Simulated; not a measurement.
**CH6BNO2: single-point calculation**

The run: single-point calculation of CH6BNO2. Method and program: RKS PBE-d4/def2-mTZVP.

The geometry comes from this level: PBE0-D4/def2-TZVP. Figures and captions count atoms from 1; the log counts them from 0 in places.

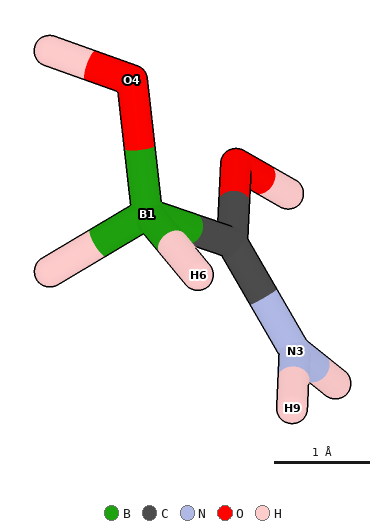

The structure as given in the input (stick view, seen at a tilt; atoms are numbered from 1 in the order of the input). Bond lengths as drawn: B–C 1.61 Å, B–H 1.23 to 1.24 Å, B–O 1.44 Å, C–N 1.32 Å, C–O 1.31 Å, H–N 1.01 Å and H–O 0.96 to 0.97 Å.

Input file:
```yaml
crystal:
  periodic: [false, false, false]
  atoms:
    - {symbol: B, position_ang: [0.078748, 1.121205, -0.039066]}
    - {symbol: C, position_ang: [0.046441, -0.485238, -0.026271]}
    - {symbol: N, position_ang: [-0.297861, -1.134519, 1.066255]}
    - {symbol: O, position_ang: [0.993798, 1.675048, -1.002529]}
    - {symbol: O, position_ang: [0.288345, -1.181097, -1.109598]}
    - {symbol: H, position_ang: [0.309786, 1.433805, 1.128691]}
    - {symbol: H, position_ang: [-1.124842, 1.324570, -0.248221]}
    - {symbol: H, position_ang: [-0.518311, -2.118138, 1.106880]}
    - {symbol: H, position_ang: [-0.448506, -0.573523, 1.890276]}
    - {symbol: H, position_ang: [0.532557, 2.017581, -1.765433]}
    - {symbol: H, position_ang: [0.205045, -2.136696, -0.980483]}
basis:
  gaussian: {orbitals: def2-mTZVP}
hamiltonian: {xc: {name: PBE}, dispersion: d4}
accuracy: high
output: {forces: true}
```

Run as:
```bash
dft run in.yaml --threads 4 --pin off --events-out ev --progress --plain --max-ram 10444MiB
```

Output:
```
Functional definition: PBE
  name "PBE"
  cite "Perdew, Burke & Ernzerhof, Phys. Rev. Lett. 77, 3865 (1996) doi:10.1103/PhysRevLett.77.3865"
  parent pbe
  parameter kappa = 0.804
  parameter beta = 0.06672455060314922
  exchange = pbe_x(kappa = kappa, mu = beta*pi^2/3)
  correlation = pbe_c(beta = beta)
2559 factors; integrals over basis functions are off by at most 3.9e-9 eV
mean field evaluation 1: about -7374.8996 eV, gradient 8.7e1 eV
mean field evaluation 2: about -7226.2775 eV, gradient 2.2e2 eV
mean field evaluation 4: about -7388.5963 eV, gradient 1.7e1 eV
mean field evaluation 8: about -7389.1631 eV, gradient 4.8e-1 eV
mean field evaluation 16: about -7389.1562 eV, gradient 7.7e-5 eV
mean field -7389.15623223 eV, -271.5464829845 hartree, gradient 1.2e-8 eV, S^2 0.000000; 0 other end points of the search recorded, 0 dependent functions left out
the calculation of the forces begins
reference -7389.15623656 eV, -271.5464831434 hartree; 20, 20 occupied and 103, 103 virtual orbitals, 2559 factors
Total energy: -7389.33321994 eV, -271.5529871629 hartree
Atom 0 at     0.078748     1.121205    -0.039066 Å, force    -0.116298    -0.180700     0.107033 eV/Å
Atom 1 at     0.046441    -0.485238    -0.026271 Å, force    -0.050516     0.711978     0.190902 eV/Å
Atom 2 at    -0.297861    -1.134519     1.066255 Å, force     0.051323    -0.080713     0.210985 eV/Å
Atom 3 at     0.993798     1.675048    -1.002529 Å, force     0.595744    -0.059812     0.335053 eV/Å
Atom 4 at     0.288345    -1.181097    -1.109598 Å, force     0.268869     0.290633    -0.938023 eV/Å
Atom 5 at     0.309786     1.433805     1.128691 Å, force     0.014976     0.063545     0.121117 eV/Å
Atom 6 at    -1.124842     1.324570    -0.248221 Å, force    -0.118541     0.063098    -0.008995 eV/Å
Atom 7 at    -0.518311    -2.118138     1.106880 Å, force    -0.156993    -0.523535     0.081928 eV/Å
Atom 8 at    -0.448506    -0.573523     1.890276 Å, force    -0.096040     0.215582     0.442930 eV/Å
Atom 9 at     0.532557     2.017581    -1.765433 Å, force    -0.344217     0.271615    -0.613928 eV/Å
Atom 10 at     0.205045    -2.136696    -0.980483 Å, force    -0.048306    -0.771690     0.070997 eV/Å
Dipole moment:    -0.448978    -1.372186     0.298903 e Å
```

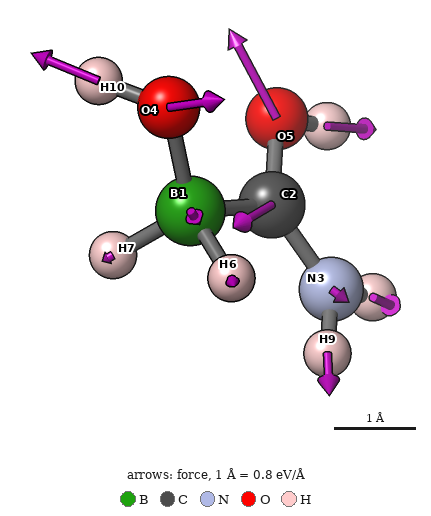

Forces on the atoms as pink arrows (ball-and-stick view, seen at a tilt; atoms are numbered from 1 in the order of the input). The largest act on O5 (1.02 eV/Å); H11 (0.78 eV/Å); H10 (0.75 eV/Å); C2 (0.74 eV/Å), among others. The geometry is not a stationary point of this energy.

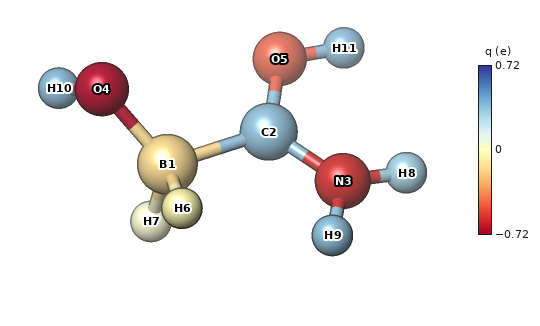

Mulliken charges, as the colour of each atom (ball-and-stick view, seen at a tilt; atoms are numbered from 1 in the order of the input; Mulliken charges depend strongly on the basis). By element: B −0.16, C +0.39, N −0.60, O −0.68 to −0.49 and H −0.03 to +0.43 e.

Key numbers:

| quantity | value |
| --- | --- |
| outcome | converged |
| total energy | −7389.3332 eV |
| mean-field energy | −7389.1562 eV |
| dispersion energy | −0.1770 eV |
| SCF solution under orbital rotations | stable |
| largest force (length of the vector) | 1.018 eV/Å |
| dipole moment | 7.08 D |
| hardware | 4 threads of Intel Xeon @ 2.90GHz, 15 GiB of memory available, shared host |
| wall time | 3.9 s (CPU time 14 s) |
| peak memory | 0.4 GiB |
